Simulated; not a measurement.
# Ta2O5: one candidate structure, part 2 of 3

Where does Ta2O5 go from the start given, structure reported for this formula (Pccm, No. 49)?

DFT r2SCAN, scalar-relativistic, plane waves, PAW.

## 3. Coarse relaxation

input.yaml, as its differences from that of step 2:

```diff
@@ -23,3 +23,3 @@
 kpoints:
-  mp_grid: { grid: [6, 4, 4] }
+  mp_grid: { grid: [6, 4, 2] }
 hamiltonian:
@@ -33 +33,6 @@
   eigenvalues: true
+relax:
+  adjacent_minimum: "off"
+  f_tol: 0.04
+  max_steps: 70
+  cell: { stress_tol: 0.4 }
```

Launch:

```bash
$ dft run input.yaml --threads 1 --pin off --max-ram 3072MiB --backend cpu --events-out ev --progress --plain --runs-dir out
```

Log:

```text
Warning: RAYON_NUM_THREADS=1 ignored (pool sized by the plan → 1); use --threads N
Engine: dft, aarch64-unknown-linux-gnu
Pseudopotentials: kind: paw
Pseudopotential: Ta, paw, valence charge 13, recommended cutoff 500 eV (meta_gga), Ta.paw
Pseudopotential: O, paw, valence charge 6, recommended cutoff 500 eV (meta_gga), O.paw
Functional definition: r2SCAN
  parameter k0 = 0.174
  parameter k1 = 0.065
  parameter a1 = 4.9479
  exchange = r2scan_x(k0 = k0, k1 = k1, a1 = a1)
  correlation = r2scan_c
Crystal: 14 atoms, lattice volume = 178.170 Å³
Basis set: ecut = 500 eV, 4559 PW (Γ), exchange–correlation on 108×192×240 points (64 copies of the dense FFT grid, shifted against one another)
Bands: 70, of which v1, the nominal top of the filled ones, is band 56 counted from 1 (55 counted from 0)
Symmetry: 8 space group operations
Space group: Pccm (ITA 49), of the structure as read, at distance tolerance 5.6e-5 Å
k-points: 24 of 48
Non-local potential: Ta, projectors of the file, l = 0: 3, l = 1: 2, l = 2: 2, l = 3: 1
Non-local potential: O, projectors of the file, l = 0: 2, l = 1: 2, l = 2: 1
PAW form: soft (Blöchl's): semilocal exchange-correlation on the pseudo side does not see the compensation charge
PAW frozen core: Ta, regenerated for the run's functional (the file was generated under x = pbe(κ = 0.804, μ = 0.2195149727645171), c = pbe(β = 0.06672455060314922))
PAW frozen core: O, regenerated for the run's functional (the file was generated under x = pbe(κ = 0.804, μ = 0.2195149727645171), c = pbe(β = 0.06672455060314922))
PAW one-centre angular grid: Ta, 590 points (default); XC on 160 Gauss nodes
PAW one-centre angular grid: O, 302 points (default); XC on 160 Gauss nodes
Initial density: superposition of atomic densities (neutral atoms: chi_scale 0, normalization atom), corrected by the library's trained network
Initial wavefunctions: pseudopotential atomic-orbital guess
Functional: x = r2scan, c = r2scan; τ floored in thin density (d = 2e-4 eV/Å³)
SCF iter   1: F=-45474.855855 eV  HF=-45475.196708 eV  |F-HF|=3.41e-1  |Δ(HF+E_count)|=         —  Δρ=1.70e-2  dr2=7.30e-1  dr2_τ=1.07e0  ethr=1.77e-3  ⟨swp⟩=6.2  Hψ=6699  notcnv=0  defer=11
preconditioner: auto → Resta (q_TF=auto, 2.525 Å⁻¹)  ε∞=5.5  [insulator: Δε(μ)=1.141 eV  Ē_g=11.774 eV  σ=0.100 eV  W_gap=1.00  n_scr=44 (ndim 8)  ℏωp=24.9 eV  f_vac=0.093  D(μ)=0.00/eV (n_scr^D=0)  ε∞_Penn≈5.5]
SCF iter   2: F=-45475.227786 eV  HF=-45475.247945 eV  |F-HF|=2.02e-2  |Δ(HF+E_count)|=   5.12e-2  Δρ=7.89e-3  dr2=7.06e-2  dr2_τ=3.25e-2  ethr=6.51e-4  ⟨swp⟩=2.4  Hψ=2939  notcnv=0  defer=188
SCF iter   3: F=-45475.237773 eV  HF=-45475.246395 eV  |F-HF|=8.62e-3  |Δ(HF+E_count)|=   1.55e-3  Δρ=3.63e-3  dr2=2.41e-2  dr2_τ=1.61e-3  ethr=6.31e-5  ⟨swp⟩=2.3  Hψ=2291  notcnv=0  defer=188
SCF iter   4: F=-45475.242978 eV  HF=-45475.243873 eV  |F-HF|=8.94e-4  |Δ(HF+E_count)|=   2.52e-3  Δρ=9.81e-4  dr2=1.93e-3  dr2_τ=2.92e-4  ethr=2.15e-5  ⟨swp⟩=2.2  Hψ=2417  notcnv=0  defer=188
SCF iter   5: F=-45475.243703 eV  HF=-45475.243759 eV  |F-HF|=5.67e-5  |Δ(HF+E_count)|=   1.13e-4  Δρ=4.64e-4  dr2=3.90e-4  dr2_τ=5.01e-5  ethr=1.72e-6  ⟨swp⟩=2.0  Hψ=2500  notcnv=0  defer=188
SCF iter   6: F=-45475.243769 eV  HF=-45475.243780 eV  |F-HF|=1.14e-5  |Δ(HF+E_count)|=   2.06e-5  Δρ=1.58e-4  dr2=4.96e-5  dr2_τ=5.10e-6  ethr=3.48e-7  ⟨swp⟩=2.0  Hψ=2489  notcnv=0  defer=188
SCF iter   7: F=-45475.243836 eV  HF=-45475.243842 eV  |F-HF|=5.50e-6  |Δ(HF+E_count)|=   6.19e-5  Δρ=8.87e-5  dr2=1.15e-5  dr2_τ=1.79e-6  ethr=4.43e-8  ⟨swp⟩=2.0  Hψ=2554  notcnv=0  defer=188
SCF iter   8: F=-45475.243842 eV  HF=-45475.243842 eV  |F-HF|=4.45e-8  |Δ(HF+E_count)|=   6.66e-8  Δρ=1.97e-5  dr2=6.86e-7  dr2_τ=7.46e-8  ethr=1.03e-8  ⟨swp⟩=2.0  Hψ=2357  notcnv=0  defer=188
SCF iter   9: F=-45475.243842 eV  HF=-45475.243842 eV  |F-HF|=4.69e-8  |Δ(HF+E_count)|=   3.18e-7  Δρ=6.82e-6  dr2=8.83e-8  dr2_τ=6.64e-9  ethr=8.93e-11  ⟨swp⟩=11.4  Hψ=7897  notcnv=0
SCF 1 converged in 9 iterations: F = -45475.243842 eV  dr2 = 8.83e-8
relax step   1: F+E_penalty+E_count = -45475.24384214 eV  Δ(F+E_penalty+E_count) = +0.000e0 eV  max|allowed force component| = 7.891e-1 eV/Å  Δτ_max = 0.0000 Å  P = +2.885 GPa  Ω = 178.170 Å³  (9 SCF iters, dr2 threshold 1.00e-7 eV, accepted)
Crystal: 14 atoms, lattice volume = 182.390 Å³
Basis set: ecut = 500 eV, 4691 PW (Γ), exchange–correlation on 108×192×240 points (64 copies of the dense FFT grid, shifted against one another)
Initial density: handed on by an earlier stage of this run
Initial wavefunctions: those handed on with the density
iter 1 solved again at ethr=6.88e-5 eV; its pass at ethr=3.10e-3 eV (dr2=7.71e-2 eV) is discarded
SCF iter   1: F=-45475.491639 eV  HF=-45475.396657 eV  |F-HF|=9.50e-2  |Δ(HF+E_count)|=         —  Δρ=7.06e-3  dr2=7.90e-2  dr2_τ=1.78e-1  ethr=6.88e-5  ⟨swp⟩=1.6  Hψ=8266  notcnv=0
preconditioner: auto → Resta (q_TF=auto, 2.515 Å⁻¹)  ε∞=5.7  [insulator: Δε(μ)=0.429 eV  Ē_g=11.386 eV  σ=0.100 eV  W_gap=1.00  n_scr=44 (ndim 8)  ℏωp=24.6 eV  f_vac=0.103  D(μ)=0.01/eV (n_scr^D=0)  ε∞_Penn≈5.7]
SCF iter   2: F=-45475.528461 eV  HF=-45475.532496 eV  |F-HF|=4.03e-3  |Δ(HF+E_count)|=   1.36e-1  Δρ=3.05e-3  dr2=1.24e-2  dr2_τ=1.75e-3  ethr=6.88e-5  ⟨swp⟩=2.0  Hψ=3155  notcnv=0
SCF iter   3: F=-45475.531066 eV  HF=-45475.531646 eV  |F-HF|=5.80e-4  |Δ(HF+E_count)|=   8.50e-4  Δρ=1.37e-3  dr2=2.98e-3  dr2_τ=2.96e-4  ethr=1.11e-5  ⟨swp⟩=2.3  Hψ=2525  notcnv=0
SCF iter   4: F=-45475.531696 eV  HF=-45475.531764 eV  |F-HF|=6.84e-5  |Δ(HF+E_count)|=   1.18e-4  Δρ=3.57e-4  dr2=3.06e-4  dr2_τ=4.61e-5  ethr=2.66e-6  ⟨swp⟩=2.0  Hψ=2448  notcnv=0
SCF iter   5: F=-45475.531852 eV  HF=-45475.531864 eV  |F-HF|=1.20e-5  |Δ(HF+E_count)|=   9.98e-5  Δρ=2.07e-4  dr2=6.92e-5  dr2_τ=6.97e-6  ethr=2.73e-7  ⟨swp⟩=2.0  Hψ=2634  notcnv=0  defer=2
SCF iter   6: F=-45475.531868 eV  HF=-45475.531874 eV  |F-HF|=5.57e-6  |Δ(HF+E_count)|=   9.29e-6  Δρ=8.30e-5  dr2=1.13e-5  dr2_τ=1.47e-6  ethr=6.18e-8  ⟨swp⟩=2.0  Hψ=2512  notcnv=0  defer=2
SCF iter   7: F=-45475.531872 eV  HF=-45475.531872 eV  |F-HF|=4.39e-7  |Δ(HF+E_count)|=   1.15e-6  Δρ=2.68e-5  dr2=1.55e-6  dr2_τ=1.67e-7  ethr=1.00e-8  ⟨swp⟩=2.0  Hψ=2517  notcnv=0  defer=2
SCF iter   8: F=-45475.531872 eV  HF=-45475.531873 eV  |F-HF|=1.44e-7  |Δ(HF+E_count)|=   1.82e-7  Δρ=1.42e-5  dr2=3.95e-7  dr2_τ=4.75e-8  ethr=1.25e-9  ⟨swp⟩=8.3  Hψ=6894  notcnv=0
SCF 2 converged in 8 iterations: F = -45475.531872 eV  dr2 = 3.95e-7
relax step   2: F+E_penalty+E_count = -45475.53187243 eV  Δ(F+E_penalty+E_count) = -2.880e-1 eV  max|allowed force component| = 5.862e-1 eV/Å  Δτ_max = 0.0058 Å  P = -0.119 GPa  Ω = 182.390 Å³  energy of the carried Pulay correction = -2.267e-3 eV  (8 SCF iters, dr2 threshold 1.40e-6 eV, accepted)
Crystal: 14 atoms, lattice volume = 182.417 Å³
Basis set: ecut = 500 eV, 4683 PW (Γ), exchange–correlation on 108×192×240 points (64 copies of the dense FFT grid, shifted against one another)
iter 1 solved again at ethr=6.40e-6 eV; its pass at ethr=3.10e-3 eV (dr2=7.17e-3 eV) is discarded
SCF iter   1: F=-45475.549145 eV  HF=-45475.551130 eV  |F-HF|=1.99e-3  |Δ(HF+E_count)|=         —  Δρ=1.47e-3  dr2=7.97e-3  dr2_τ=5.39e-2  ethr=6.40e-6  ⟨swp⟩=2.1  Hψ=7606  notcnv=0
preconditioner: auto → Resta (q_TF=auto, 2.515 Å⁻¹)  ε∞=5.6  [insulator: Δε(μ)=0.556 eV  Ē_g=11.419 eV  σ=0.100 eV  W_gap=1.00  n_scr=44 (ndim 8)  ℏωp=24.6 eV  f_vac=0.101  D(μ)=0.00/eV (n_scr^D=0)  ε∞_Penn≈5.6]
SCF iter   2: F=-45475.552962 eV  HF=-45475.554340 eV  |F-HF|=1.38e-3  |Δ(HF+E_count)|=   3.21e-3  Δρ=7.34e-4  dr2=1.88e-3  dr2_τ=8.11e-5  ethr=6.40e-6  ⟨swp⟩=2.0  Hψ=2640  notcnv=0
SCF iter   3: F=-45475.553778 eV  HF=-45475.553911 eV  |F-HF|=1.33e-4  |Δ(HF+E_count)|=   4.28e-4  Δρ=2.46e-4  dr2=1.88e-4  dr2_τ=2.21e-5  ethr=1.68e-6  ⟨swp⟩=2.0  Hψ=2392  notcnv=0
SCF iter   4: F=-45475.553931 eV  HF=-45475.553951 eV  |F-HF|=1.95e-5  |Δ(HF+E_count)|=   3.93e-5  Δρ=1.12e-4  dr2=3.79e-5  dr2_τ=2.57e-6  ethr=1.68e-7  ⟨swp⟩=2.0  Hψ=2363  notcnv=0
SCF iter   5: F=-45475.553939 eV  HF=-45475.553944 eV  |F-HF|=4.63e-6  |Δ(HF+E_count)|=   6.50e-6  Δρ=5.73e-5  dr2=8.83e-6  dr2_τ=7.67e-7  ethr=3.38e-8  ⟨swp⟩=2.0  Hψ=2370  notcnv=0
SCF iter   6: F=-45475.553943 eV  HF=-45475.553943 eV  |F-HF|=5.82e-8  |Δ(HF+E_count)|=   1.22e-6  Δρ=2.16e-5  dr2=6.12e-7  dr2_τ=5.69e-8  ethr=1.25e-9  ⟨swp⟩=6.0  Hψ=7871  notcnv=0
SCF 3 converged in 6 iterations: F = -45475.553943 eV  dr2 = 6.12e-7
relax step   3: F+E_penalty+E_count = -45475.55394295 eV  Δ(F+E_penalty+E_count) = -2.207e-2 eV  max|allowed force component| = 6.273e-2 eV/Å  Δτ_max = 0.0163 Å  P = +0.019 GPa  Ω = 182.417 Å³  energy of the carried Pulay correction = -2.281e-3 eV  (6 SCF iters, dr2 threshold 1.40e-6 eV, accepted)
[... 9 lines left out ...]
relax step   4: F+E_penalty+E_count = -45475.55583009 eV  Δ(F+E_penalty+E_count) = -1.887e-3 eV  max|allowed force component| = 1.405e-2 eV/Å  Δτ_max = 0.0024 Å  P = +0.052 GPa  Ω = 182.578 Å³  energy of the carried Pulay correction = -2.366e-3 eV  (4 SCF iters, dr2 threshold 1.40e-6 eV, accepted)
Initial wavefunctions: pseudopotential atomic-orbital guess (no wavefunctions were taken with the density)
iter 1 solved again at ethr=4.22e-8 eV; its pass at ethr=3.10e-3 eV (dr2=4.73e-5 eV) is discarded
SCF iter   1: F=-45475.557771 eV  HF=-45475.557089 eV  |F-HF|=6.82e-4  |Δ(HF+E_count)|=         —  Δρ=2.64e-4  dr2=5.26e-6  dr2_τ=1.48e-5  ethr=4.22e-8  ⟨swp⟩=3.8  Hψ=11621  notcnv=0
preconditioner: auto → Resta (q_TF=auto, 2.515 Å⁻¹)  ε∞=5.6  [insulator: Δε(μ)=0.626 eV  Ē_g=11.430 eV  σ=0.100 eV  W_gap=1.00  n_scr=44 (ndim 8)  ℏωp=24.6 eV  f_vac=0.102  D(μ)=0.00/eV (n_scr^D=0)  ε∞_Penn≈5.6]
SCF iter   2: F=-45475.557990 eV  HF=-45475.557919 eV  |F-HF|=7.13e-5  |Δ(HF+E_count)|=   8.30e-4  Δρ=1.35e-4  dr2=1.49e-6  dr2_τ=1.99e-5  ethr=4.70e-9  ⟨swp⟩=2.0  Hψ=2632  notcnv=0
SCF iter   3: F=-45475.557991 eV  HF=-45475.557991 eV  |F-HF|=4.86e-8  |Δ(HF+E_count)|=   7.17e-5  Δρ=1.30e-5  dr2=2.29e-7  dr2_τ=7.60e-8  ethr=1.33e-9  ⟨swp⟩=2.0  Hψ=2640  notcnv=0
SCF iter   4: F=-45475.557991 eV  HF=-45475.557991 eV  |F-HF|=4.20e-8  |Δ(HF+E_count)|=   3.69e-8  Δρ=3.99e-6  dr2=1.88e-8  dr2_τ=1.28e-8  ethr=2.05e-10  ⟨swp⟩=2.0  Hψ=2592  notcnv=0
SCF iter   5: F=-45475.557991 eV  HF=-45475.557991 eV  |F-HF|=8.73e-11  |Δ(HF+E_count)|=   4.45e-8  Δρ=1.37e-6  dr2=3.64e-9  dr2_τ=8.29e-10  ethr=8.00e-12  ⟨swp⟩=5.3  Hψ=5850  notcnv=0
SCF 5 converged in 5 iterations: F = -45475.557991 eV  dr2 = 3.64e-9
relax step   5: F+E_penalty+E_count = -45475.55799083 eV  Δ(F+E_penalty+E_count) = -2.161e-3 eV  max|allowed force component| = 1.404e-2 eV/Å  Δτ_max = 0.0000 Å  P = +0.046 GPa  Ω = 182.578 Å³  stress off target by 8.85e-2 GPa  SCF on the basis re-selected at this cell (its energy is not comparable with the rows above)  (5 SCF iters)
basis re-selected at this cell: Δ(F+E_penalty+E_count) = -2.161e-3 eV, ΔP = -0.006 GPa vs the last step (what re-selecting the basis moved, of the pressure what is left beyond the Pulay correction that the steps carried, after the strain that the cell walked since its last selection, with what the two solves' SCF thresholds leave and, on support functions, any second-order correction that the steps lacked; it is no measure of the basis error at this ecutwfc). This SCF's stress stands 8.85e-2 GPa from its target on what of the cell is left free (relax.cell.stress_tol is 4.00e-1 GPa) and its largest allowed force component is 1.40e-2 eV/Å (relax.f_tol is 4.00e-2 eV/Å): within both
SCF converged after 5 iterations
Free energy (F): -45475.557991 eV
Harris-Foulkes:  -45475.557991 eV  (|F-HF|=8.73e-11)
Internal energy: -45475.557991 eV  (E = F + TS)
E sigma→0 (E₀):  -45475.557991 eV
Entropy (-TS):   -0.000000 eV (-0.000 meV/atom)
Fermi energy:    8.816027 eV
--- Per-component energies (eV) ---
  E_band       = -1094.602436
  E_kinetic    = 3212.661624
  E_local      = -7582.267717  (includes V_loc(G=0)·N_el)
  E_nonlocal   = 529.745019
  E_hartree    = 2709.675408
  E_xc         = -1545.153095
  E_vxc        = -1934.899631  (∫ρ·V_xc dr)
  E_paw        = -35292.166568  (= ΣΔE_a)
  E_vpaw       = -851.419239  (= ΣTr[D̂ρ^β])
  E_aug_tail   = 0.010146  (compensation charges beyond the density's cutoff)
  E_vtau       = 112.215071  (kinetic-family band-sum trace: ∫τ·v_τ [+ j·A + Jᵃ·Aᵃ] dr)
  E_ewald      = -7504.718279
  E_core_change = -3.344530  (= ΣΔE_core)
  E_smearing   = -0.000000  (= −TS)
  E_closure    = 0.000000  (closes the sum)
  Σ components = -45475.557991   (vs F -45475.557991, Δ=0.00e0)
--- Forces (eV/Å), atoms counted from 1 ---
  atom   1  Ta    -0.00000000     0.00000000     0.00000000
  atom   2  Ta     0.00000000     0.00000000    -0.00000000
  atom   3  Ta     0.00000000     0.00000000     0.00000000
  atom   4  Ta     0.00000000     0.00000000     0.00000000
  atom   5  O      0.01403932    -0.00104060     0.00000000
  atom   6  O     -0.01403932     0.00104060    -0.00000000
  atom   7  O     -0.01403932    -0.00104060     0.00000000
  atom   8  O      0.01403932     0.00104060    -0.00000000
  atom   9  O     -0.00000000    -0.00000000    -0.00000000
  atom  10  O      0.00000000     0.00000000     0.00000000
  atom  11  O      0.00000000     0.00000000     0.00000000
  atom  12  O      0.00000000     0.00000000    -0.00000000
  atom  13  O      0.00000000     0.00000000     0.00000000
  atom  14  O     -0.00000000    -0.00000000    -0.00000000
  max |Σ_I F_I| component: 5.20e-18 eV/Å
--- Stress (GPa, compression-positive) ---
        0.008841      -0.000000       0.000000
       -0.000000       0.040162       0.000000
        0.000000       0.000000       0.088526
  P = ⅓ Tr σ = 0.0458 GPa (0.458 kbar)
--- Band table (eV; the first three rows and the last of 24) ---
  k-point 0: bands = ["-63.5019", "-63.5013", "-60.8733", "-60.8725", "-29.3742", "-29.3689", "-29.2311", "-29.1001", "-28.9630", "-28.9579", "-27.0242", "-27.0188", "-26.8786", "-26.8727", "-26.8028", "-26.6582", "-11.8039", "-11.5271", "-11.4428", "-11.1662", "-11.1001", "-10.0273", "-9.7668", "-9.7398", "-9.7019", "-8.1775", "0.6403", "1.5158", "1.5605", "2.4864", "2.5256", "2.5642", "2.8288", "4.2221", "4.5377", "4.6257", "4.6673", "4.8987", "5.0888", "5.0953", "5.1081", "5.3000", "5.4422", "5.6458", "5.8689", "5.9334", "6.0114", "6.3347", "6.5246", "6.7681", "6.7878", "6.9890", "7.4515", "7.5818", "7.5984", "7.7590", "9.3064", "9.5766", "9.7394", "10.0464", "11.0540", "11.1210", "11.3345", "12.2717", "12.7682", "12.7776", "13.5605", "14.4683", "14.5217", "14.8400"]
  k-point 1: bands = ["-63.5016", "-63.5016", "-60.8729", "-60.8729", "-29.3715", "-29.3715", "-29.1663", "-29.1663", "-28.9605", "-28.9605", "-27.0215", "-27.0215", "-26.8756", "-26.8756", "-26.7313", "-26.7313", "-11.5863", "-11.5863", "-11.2218", "-11.2218", "-10.7925", "-10.7925", "-9.7533", "-9.7533", "-9.0154", "-9.0154", "1.5372", "1.5372", "2.5059", "2.5059", "2.6477", "2.6477", "3.4921", "3.4921", "4.3958", "4.3958", "4.4629", "4.4629", "5.0411", "5.0411", "5.2311", "5.2311", "5.5740", "5.5740", "5.6062", "5.6062", "6.1762", "6.1762", "6.2910", "6.2910", "6.9734", "6.9734", "6.9924", "6.9924", "7.3829", "7.3829", "9.4679", "9.4679", "11.0872", "11.0872", "11.3417", "11.3417", "11.4029", "11.4029", "12.9934", "12.9934", "13.4650", "13.4650", "14.0688", "14.0688"]
  k-point 2: bands = ["-63.5019", "-63.5013", "-60.8733", "-60.8725", "-29.3734", "-29.3682", "-29.2311", "-29.1000", "-28.9630", "-28.9579", "-27.0242", "-27.0188", "-26.8801", "-26.8741", "-26.8028", "-26.6582", "-11.7417", "-11.4532", "-11.4462", "-11.1050", "-11.0253", "-10.0270", "-9.9791", "-9.9305", "-9.6781", "-8.1783", "0.6402", "1.9698", "2.0323", "2.5600", "2.5641", "2.6013", "2.9424", "4.2248", "4.3297", "4.4372", "4.6342", "4.6763", "4.7509", "4.9849", "5.2694", "5.2792", "5.7269", "5.7705", "5.8644", "5.9949", "6.1521", "6.2091", "6.2248", "6.2742", "6.4571", "6.7389", "7.1967", "7.3920", "7.5881", "7.7579", "9.6255", "9.7440", "9.8749", "10.1617", "11.3268", "11.3708", "11.4293", "12.1251", "12.7684", "12.7816", "14.1536", "14.4650", "14.7394", "15.0868"]
  k-point 23: bands = ["-63.4996", "-63.4996", "-60.8711", "-60.8711", "-29.3507", "-29.3507", "-29.1609", "-29.1609", "-29.0785", "-29.0785", "-27.3052", "-27.3052", "-26.8622", "-26.8622", "-26.7185", "-26.7185", "-10.8327", "-10.8327", "-10.5716", "-10.5716", "-10.3195", "-10.3195", "-8.9814", "-8.9814", "-8.9780", "-8.9780", "1.0159", "1.0159", "1.6400", "1.6400", "2.7403", "2.7403", "3.0001", "3.0001", "3.3101", "3.3101", "4.1319", "4.1319", "4.1813", "4.1813", "4.1959", "4.1959", "4.6857", "4.6857", "4.8583", "4.8583", "5.1021", "5.1021", "5.7860", "5.7860", "6.2650", "6.2650", "7.0949", "7.0949", "7.8765", "7.8765", "9.7093", "9.7093", "10.8723", "10.8723", "11.8783", "11.8783", "11.9852", "11.9852", "13.7219", "13.7219", "14.7080", "14.7080", "15.7176", "15.7176"]
--- Relaxed structure (4 steps of the walk, 4 accepted, 1 SCFs on fresh bases) ---
  F+E_penalty+E_count = -45475.55799083 eV   max|allowed force component| = 1.404e-2 eV/Å   (the final SCF, on the basis selected at the relaxed cell)
  cell:  # Å, volume = 182.5777 Å³
    - [3.6656833867472978, -7.865672017978152e-35, 9.438806421573781e-35]
    - [-1.3299125084517314e-34, 6.456084637662486, 1.7288862609872507e-34]
    - [2.000708655146751e-34, 2.1674343764089804e-34, 7.714779160361166]
  atoms:
    - { symbol: Ta, position: [0.5, 0.5, 0.5] }
    - { symbol: Ta, position: [0.5, 0.5, -2.6727647100921956e-51] }
    - { symbol: Ta, position: [-8.610762146215369e-35, -1.4947983719555015e-20, 0.5] }
    - { symbol: Ta, position: [-6.8026774674479464e-34, -1.494798371955467e-20, 7.24454326306137e-71] }
    - { symbol: O, position: [0.9989110082592657, 0.6796546141219962, 0.5] }
    - { symbol: O, position: [0.0010889917407343602, 0.320345385878004, 0.5] }
    - { symbol: O, position: [0.0010889917407343602, 0.6796546141219962, -2.6727647100921956e-51] }
    - { symbol: O, position: [0.9989110082592657, 0.320345385878004, 0.0] }
    - { symbol: O, position: [0.5, 0.5, 0.75] }
    - { symbol: O, position: [0.5, 0.5, 0.25] }
    - { symbol: O, position: [0.5, -1.4947983719554542e-20, 0.5] }
    - { symbol: O, position: [0.5, -1.4947983719554554e-20, 0.0] }
    - { symbol: O, position: [-4.5561629441685385e-34, -1.494798371955467e-20, 0.75] }
    - { symbol: O, position: [-4.752579514509908e-34, -1.494798371955467e-20, 0.25] }
```

It took 6.6 min on 1 thread of Arm Neoverse N1, shared host; peak memory 0.88 GiB.

Step by step:

```csv
step,E - E(step 1) (eV/cell),largest force component (eV/Å),pressure (GPa),volume (Å³)
1,0.0000,0.7891,2.88,178.17
2,-0.2880,0.5862,-0.12,182.39
3,-0.3101,0.0627,0.02,182.42
4,-0.3120,0.0141,0.05,182.58
5,-0.3141,0.0140,0.05,182.58
```

Step 1 is the start. Step 5 repeats the geometry before it on a plane-wave basis chosen anew for that cell, so its energy need not be comparable with the rows above.

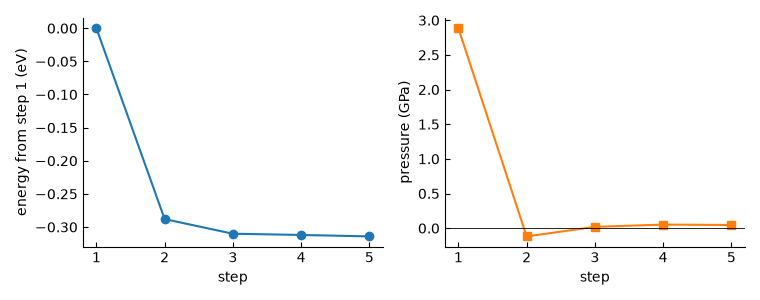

Energy and pressure along the relaxation.

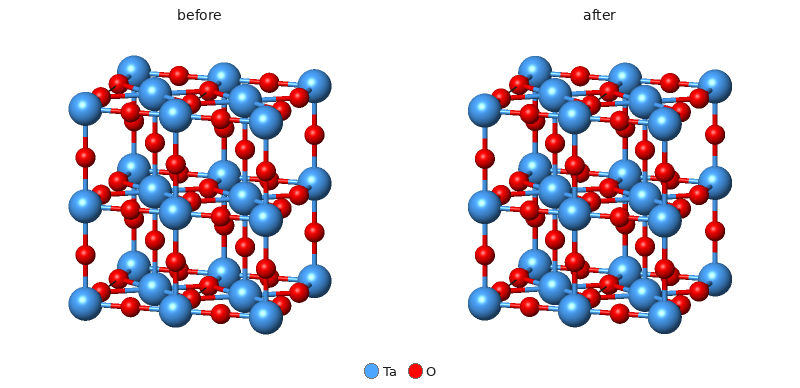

Before and after, at one scale.

|  | before | after | change |
| --- | --- | --- | --- |
| a (Å) | 3.677 | 3.666 | -0.3 % |
| b (Å) | 6.217 | 6.456 | +3.8 % |
| c (Å) | 7.794 | 7.715 | -1.0 % |
| volume (Å³/atom) | 12.73 | 13.04 | +2.5 % |
| shortest distance (Å) | 1.839 | 1.833 | -0.3 % |
| space group (0.01 Å) | Pccm | Pmmm | changed |

Forces and stress were held to the start's 8 operations: a distortion of lower symmetry was not tested.

[end of part 2 of 3]
